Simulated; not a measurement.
Geometry relaxation, with input and output: Ta8BC6 (part 1 of 2)

System: Ta8BC6 (defect cell, 15 atoms in the cell).
Method: DFT PBEsol, scalar-relativistic, plane waves, PAW, no spin polarisation.

The structure derives from a Materials Project entry. It belongs to a series of runs on one base structure; here: B after trading places with the vacancy, charge +0, atoms relaxed. Figures and captions count atoms from 1; the log counts them from 0 in places.

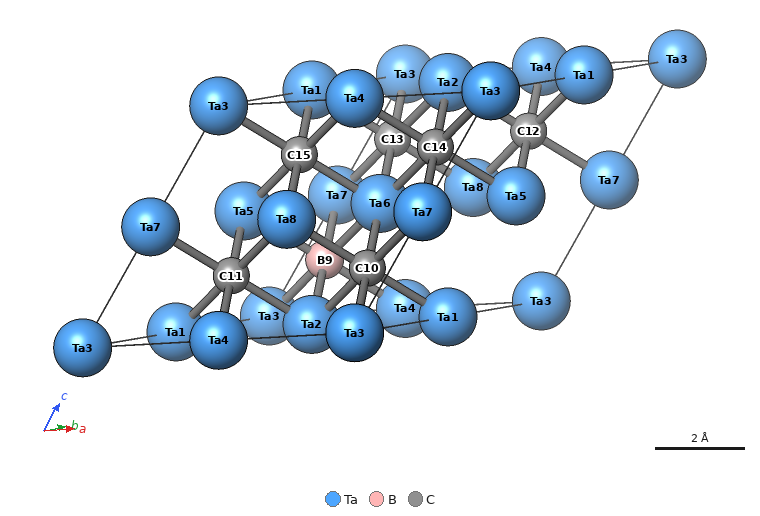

**Figure 1.** The structure as given in the input (ball-and-stick view of the cell of the calculation, seen at an oblique angle; atoms are numbered from 1 in the order of the input). An atom can appear more than once, as a periodic image. Near neighbours in the periodic cell (some may lie outside the picture): Ta has 5 C at 2.22 Å; Ta has 1 B at 2.22 Å and 5 C at 2.22 Å; Ta has 1 B at 2.22 Å and 4 C at 2.22 Å; B has 6 Ta at 2.22 Å; C has 6 Ta at 2.22 Å.

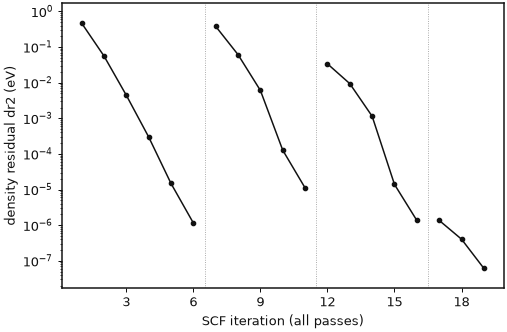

**Figure 2.** Convergence of the self-consistent field: density residual dr2 against the SCF iteration. The dotted lines part the SCF passes of the relaxation: geometry steps, rejected trials and re-solves on a re-selected basis. The passes take 6, 5, 5 and 3 iterations.

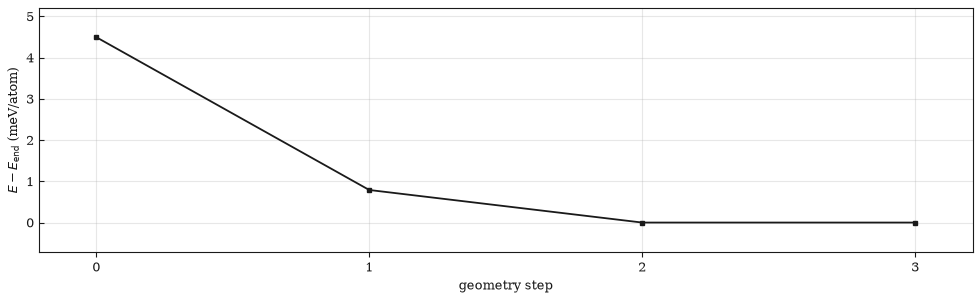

**Figure 3.** Progress of the relaxation, step by step (the first geometry is step 0 here and step 1 in the log).

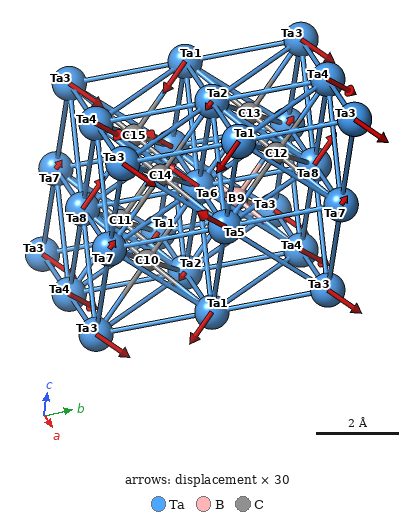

**Figure 4.** The starting structure with the displacements as red arrows, magnified 30 times (ball-and-stick view of the cell of the calculation, seen slightly off an axis). Over 3 geometry steps the energy falls by 4.5 meV per atom. Largest force component: 0.57 eV/Å at the start, 0.013 eV/Å at the end. The largest moves, 0.034 Å, are those of Ta3, Ta4, Ta5 and Ta6. C and B stay in place. The cell doesn't change. Among the contacts that change: Ta3–Ta5 3.139 → 3.074 Å, Ta1–Ta3 3.139 → 3.184 Å, Ta1–C15 2.220 → 2.187 Å, Ta2–Ta3 3.139 → 3.157 Å. (Atoms are counted from 1 in the order of the input.)

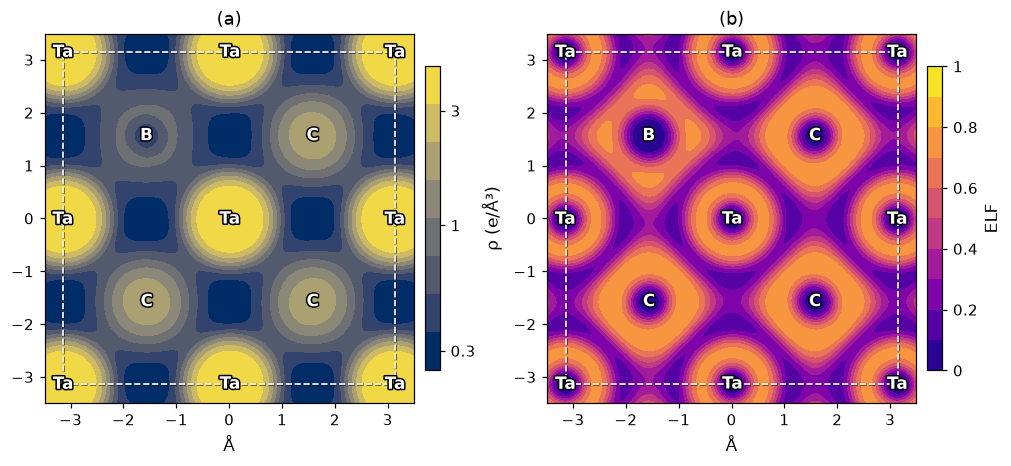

**Figure 5.** (a) valence charge density (pseudo); (b) electron localisation function on the (101) plane of the calculation cell. The section cuts through Ta, B and C sites. Ta–C (2.21 Å): ρ at the midpoint is about 0.6 e/Å³; the ELF is about 0.25 at the midpoint (no shared pair; the contact is polar). Ta–B (2.23 Å): the density is about 0.58 e/Å³ at the midpoint; the ELF is about 0.30 at the midpoint; no shared pair; the contact is polar. Ta–Ta (3.12 Å): the density is about 0.25 e/Å³ at the midpoint; the ELF is about 0.25 at the midpoint; no shared electron pair. Ta–Ta (3.16 Å): the density is about 0.26 e/Å³ at the midpoint; the ELF is about 0.30 at the midpoint (no shared electron pair). Away from the nuclei the density in this plane falls to 0.25 e/Å³ at its lowest. The strong features right at Ta lie inside the PAW spheres (semicore, d or f shells) and say nothing about bonding. Core electrons are frozen (PAW), so the fields are smoothed inside the atomic spheres.

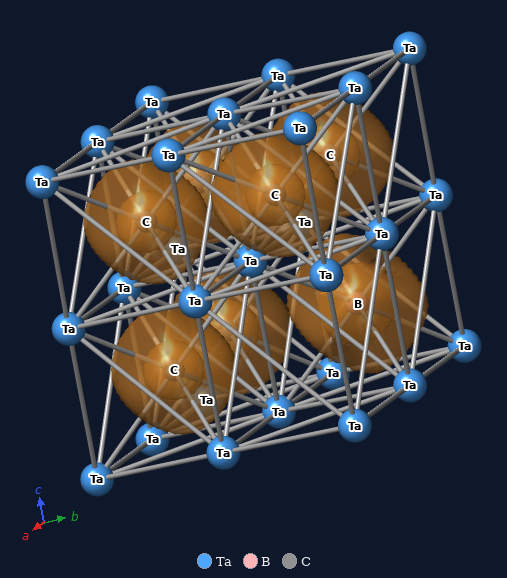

**Figure 6.** Isosurface of the ELF at 0.65 (orange), seen slightly off an axis. Core shells and regions of very low density are left out. Sticks mark near contacts. The outline is the calculation cell. Profiles from the grid: Ta–C (2.19 Å): the ELF is about 0.25 at the midpoint (a polar contact without a shared pair, in a metal). Ta–B (2.23 Å): the ELF is about 0.30 at the midpoint; a polar contact without a shared pair, in a metal.

The input and output of the run follow.

### Input
```yaml
crystal:
  lattice:
    - [0.0, 4.4398331218, -4.4398331218]
    - [-4.4398331218, 0.0, -4.4398331218]
    - [-4.4398331218, 4.4398331218, 0.0]
  atoms:
    - { symbol: Ta, position: [0.0, 0.5, 0.0] }
    - { symbol: Ta, position: [0.5, 0.5, 0.0] }
    - { symbol: Ta, position: [0.0, 0.0, 0.0] }
    - { symbol: Ta, position: [0.5, 0.0, 0.0] }
    - { symbol: Ta, position: [0.0, 0.5, 0.5] }
    - { symbol: Ta, position: [0.5, 0.5, 0.5] }
    - { symbol: Ta, position: [0.0, 0.0, 0.5] }
    - { symbol: Ta, position: [0.5, 0.0, 0.5] }
    - { symbol: B, position: [0.25, 0.75, 0.25] }
    - { symbol: C, position: [0.75, 0.25, 0.25] }
    - { symbol: C, position: [0.25, 0.25, 0.25] }
    - { symbol: C, position: [0.75, 0.75, 0.75] }
    - { symbol: C, position: [0.25, 0.75, 0.75] }
    - { symbol: C, position: [0.75, 0.25, 0.75] }
    - { symbol: C, position: [0.25, 0.25, 0.75] }
basis:
  ecutwfc: 420
  xc_grid: 2
kpoints:
  mp_grid: { grid: [5, 5, 5], shift: [0.0, 0.0, 0.0] }
hamiltonian:
  xc: pbesol
scf:
  occupations: { method: gaussian, width: 0.1 }
output:
  forces: true
  stress: false
  eigenvalues: true
  write_density: true
  write_potential: true
  elf: true
  volumetric_format: npy
relax:
  adjacent_minimum: "off"
  f_tol: 0.02
  max_steps: 60
```

Launch command:
```bash
dft run input.yaml --threads 4 --pin off --max-ram 10240MiB --backend cpu --events-out ev --progress --plain --runs-dir out
```

### The program's output
```
Engine: dft, x86_64-unknown-linux-gnu
Pseudopotentials: kind: paw
Pseudopotential: Ta, paw, valence charge 13, recommended cutoff 420 eV (normal), Ta.paw
Pseudopotential: B, paw, valence charge 3, recommended cutoff 420 eV (normal), B.paw
Pseudopotential: C, paw, valence charge 4, recommended cutoff 420 eV (normal), C.paw
Functional definition: PBEsol
  exchange = pbesol_x
  correlation = pbesol_c
Crystal: 15 atoms, lattice volume = 175.037 Å³
Basis set: ecut = 420 eV, 3479 PW (Γ), exchange–correlation on 90×90×90 points (8 copies of the dense FFT grid, shifted against one another)
Bands: 81, of which v1, the nominal top of the filled ones, is band 66 counted from 1 (65 counted from 0)
Symmetry: 8 space group operations
Space group: Immm (ITA 71), of the structure as read, at distance tolerance 5.6e-5 Å
k-points: 27 of 125
Non-local potential: Ta, projectors of the file, l = 0: 3, l = 1: 2, l = 2: 2, l = 3: 1
Non-local potential: B, projectors of the file, l = 0: 2, l = 1: 2, l = 2: 1
Non-local potential: C, projectors of the file, l = 0: 2, l = 1: 2, l = 2: 1
PAW form: soft (Blöchl's): semilocal exchange-correlation on the pseudo side does not see the compensation charge
PAW frozen core: Ta, regenerated for the run's functional, and the local potential with it (the file was generated under x = pbe(κ = 0.804, μ = 0.2195149727645171), c = pbe(β = 0.06672455060314922))
PAW frozen core: B, regenerated for the run's functional, and the local potential with it (the file was generated under x = pbe(κ = 0.804, μ = 0.2195149727645171), c = pbe(β = 0.06672455060314922))
PAW frozen core: C, regenerated for the run's functional, and the local potential with it (the file was generated under x = pbe(κ = 0.804, μ = 0.2195149727645171), c = pbe(β = 0.06672455060314922))
PAW one-centre angular grid: Ta, 590 points (default); XC on 64 Gauss nodes
PAW one-centre angular grid: B, 110 points (default); XC on 64 Gauss nodes
PAW one-centre angular grid: C, 110 points (default); XC on 64 Gauss nodes
Initial density: superposition of atomic densities (neutral atoms: chi_scale 0, normalization atom), corrected by the library's trained network
Initial wavefunctions: pseudopotential atomic-orbital guess
Functional: x = pbesol(κ = 0.804, μ = 0.12345679012345678), c = pbesol(β = 0.046)
SCF iter   1: F=—  HF=-80094.759185 eV  |F-HF|=—  |Δ(HF+E_count)|=         —  Δρ=1.15e-2  dr2=4.68e-1  ethr=1.77e-3  ⟨swp⟩=6.0  Hψ=8339  notcnv=0
preconditioner: auto → Kerker (q_TF=auto, 2.600 Å⁻¹)  [metal: Δε(μ)=0.085 eV  Ē_g=7.746 eV  σ=0.100 eV  W_gap=0.42  n_scr=58 (ndim 8)  ℏωp=23.0 eV  f_vac=0.000  D(μ)=4.34/eV (n_scr^D=26)]
SCF iter   2: F=—  HF=-80094.672603 eV  |F-HF|=—  |Δ(HF+E_count)|=   8.66e-2  Δρ=3.81e-3  dr2=5.60e-2  ethr=3.58e-4  ⟨swp⟩=1.8  Hψ=2724  notcnv=0  defer=4
SCF iter   3: F=—  HF=-80094.660176 eV  |F-HF|=—  |Δ(HF+E_count)|=   1.24e-2  Δρ=1.26e-3  dr2=4.42e-3  ethr=4.28e-5  ⟨swp⟩=2.0  Hψ=2645  notcnv=0  defer=4
SCF iter   4: F=—  HF=-80094.659399 eV  |F-HF|=—  |Δ(HF+E_count)|=   7.77e-4  Δρ=3.97e-4  dr2=2.99e-4  ethr=3.37e-6  ⟨swp⟩=2.0  Hψ=2844  notcnv=0  defer=75
SCF iter   5: F=—  HF=-80094.659315 eV  |F-HF|=—  |Δ(HF+E_count)|=   8.41e-5  Δρ=7.79e-5  dr2=1.48e-5  ethr=2.28e-7  ⟨swp⟩=2.0  Hψ=2934  notcnv=0  defer=114
SCF iter   6: F=-80094.659312 eV  HF=-80094.659313 eV  |F-HF|=8.41e-7  |Δ(HF+E_count)|=   1.87e-6  Δρ=2.35e-5  dr2=1.15e-6  ethr=7.63e-9  ⟨swp⟩=16.1  Hψ=18077  notcnv=0
SCF 1 converged in 6 iterations: F = -80094.659312 eV  dr2 = 1.15e-6
  greatest PAW one-centre occupation: 1.000 electrons in one spin orbital (limit 2), on the Ta atom at site 6 (counted from 0), in its partial waves of l = 0
relax step   1: F+E_penalty+E_count = -80094.65931192 eV  Δ(F+E_penalty+E_count) = +0.000e0 eV  max|allowed force component| = 5.729e-1 eV/Å  Δτ_max = 0.0000 Å  (6 SCF iters, dr2 threshold 1.00e-5 eV, accepted)
Initial density: handed on by an earlier stage of this run
Initial wavefunctions: those handed on with the density
iter 1 solved again at ethr=2.96e-4 eV; its pass at ethr=3.10e-3 eV (dr2=3.88e-1 eV) is discarded
SCF iter   1: F=—  HF=-80094.797840 eV  |F-HF|=—  |Δ(HF+E_count)|=         —  Δρ=8.11e-3  dr2=3.79e-1  ethr=2.96e-4  ⟨swp⟩=1.0  Hψ=6470  notcnv=0  defer=208
preconditioner: auto → Resta (q_TF=auto, 2.600 Å⁻¹)  ε∞=9.5  [insulator: Δε(μ)=0.125 eV  Ē_g=7.866 eV  σ=0.100 eV  W_gap=0.61  n_scr=58 (ndim 8)  ℏωp=23.0 eV  f_vac=0.000  D(μ)=5.01/eV (n_scr^D=26)  ε∞_Penn≈9.5]
SCF iter   2: F=—  HF=-80094.729838 eV  |F-HF|=—  |Δ(HF+E_count)|=   6.80e-2  Δρ=2.99e-3  dr2=6.09e-2  ethr=2.90e-4  ⟨swp⟩=2.0  Hψ=2859  notcnv=0  defer=208
preconditioner: auto → Kerker (q_TF=auto, 2.600 Å⁻¹)  [metal: Δε(μ)=0.099 eV  Ē_g=7.854 eV  σ=0.100 eV  W_gap=0.50  n_scr=58 (ndim 8)  ℏωp=23.0 eV  f_vac=0.000  D(μ)=5.13/eV (n_scr^D=26)]
SCF iter   3: F=—  HF=-80094.716482 eV  |F-HF|=—  |Δ(HF+E_count)|=   1.34e-2  Δρ=1.04e-3  dr2=6.03e-3  ethr=4.65e-5  ⟨swp⟩=2.0  Hψ=2632  notcnv=0  defer=208
SCF iter   4: F=—  HF=-80094.714939 eV  |F-HF|=—  |Δ(HF+E_count)|=   1.54e-3  Δρ=2.08e-4  dr2=1.27e-4  ethr=4.60e-6  ⟨swp⟩=2.0  Hψ=2929  notcnv=0  defer=208
SCF iter   5: F=-80094.714904 eV  HF=-80094.714910 eV  |F-HF|=6.73e-6  |Δ(HF+E_count)|=   2.82e-5  Δρ=6.88e-5  dr2=1.11e-5  ethr=1.57e-8  ⟨swp⟩=16.3  Hψ=20065  notcnv=0
SCF 2 converged in 5 iterations: F = -80094.714904 eV  dr2 = 1.11e-5
relax step   2: F+E_penalty+E_count = -80094.71490362 eV  Δ(F+E_penalty+E_count) = -5.559e-2 eV  max|allowed force component| = 2.531e-1 eV/Å  Δτ_max = 0.0482 Å  (5 SCF iters, dr2 threshold 2.05e-5 eV, accepted)
SCF iter   1: F=—  HF=-80094.733654 eV  |F-HF|=—  |Δ(HF+E_count)|=         —  Δρ=2.43e-3  dr2=3.37e-2  ethr=2.31e-4  ⟨swp⟩=2.0  Hψ=3477  notcnv=0  defer=115
preconditioner: auto → Kerker (q_TF=auto, 2.600 Å⁻¹)  [metal: Δε(μ)=0.007 eV  Ē_g=7.822 eV  σ=0.100 eV  W_gap=0.04  n_scr=58 (ndim 8)  ℏωp=23.0 eV  f_vac=0.000  D(μ)=5.07/eV (n_scr^D=26)]
SCF iter   2: F=—  HF=-80094.728931 eV  |F-HF|=—  |Δ(HF+E_count)|=   4.72e-3  Δρ=1.10e-3  dr2=9.37e-3  ethr=2.57e-5  ⟨swp⟩=2.0  Hψ=2817  notcnv=0  defer=107
SCF iter   3: F=—  HF=-80094.726873 eV  |F-HF|=—  |Δ(HF+E_count)|=   2.06e-3  Δρ=3.58e-4  dr2=1.14e-3  ethr=7.15e-6  ⟨swp⟩=2.0  Hψ=2595  notcnv=0  defer=107
SCF iter   4: F=—  HF=-80094.726758 eV  |F-HF|=—  |Δ(HF+E_count)|=   1.15e-4  Δρ=9.18e-5  dr2=1.39e-5  ethr=8.72e-7  ⟨swp⟩=2.0  Hψ=2788  notcnv=0  defer=107
SCF iter   5: F=-80094.726755 eV  HF=-80094.726756 eV  |F-HF|=7.06e-7  |Δ(HF+E_count)|=   1.50e-6  Δρ=2.84e-5  dr2=1.36e-6  ethr=3.06e-9  ⟨swp⟩=16.1  Hψ=18189  notcnv=0
SCF 3 converged in 5 iterations: F = -80094.726755 eV  dr2 = 1.36e-6
  Residual-converged pass: ⟨swp⟩=1.1  Hψ=2297  notcnv=0  max |occ|·‖R‖ = 7.0e-9 eV (tolerance 1.0e-8 eV)  dr2=1.36e-6  dr2_onsite=3.33e-8  max |Δocc| = 2.8e-10
relax step   3: F+E_penalty+E_count = -80094.72675536 eV  Δ(F+E_penalty+E_count) = -1.185e-2 eV  max|allowed force component| = 1.292e-2 eV/Å  Δτ_max = 0.0139 Å  (5 SCF iters, dr2 threshold 4.01e-6 eV, accepted)
iter 1 solved again at ethr=1.04e-9 eV; its pass at ethr=3.10e-3 eV (dr2=1.36e-6 eV) is discarded
```

The PBEsol relaxation behind this (15 atoms in its input) took 16 s of wall time on 4 threads of virtual AMD Turin (Zen 5), with a peak memory of 0.89 GiB. The host was shared, so the time is rough. The program was a development build.
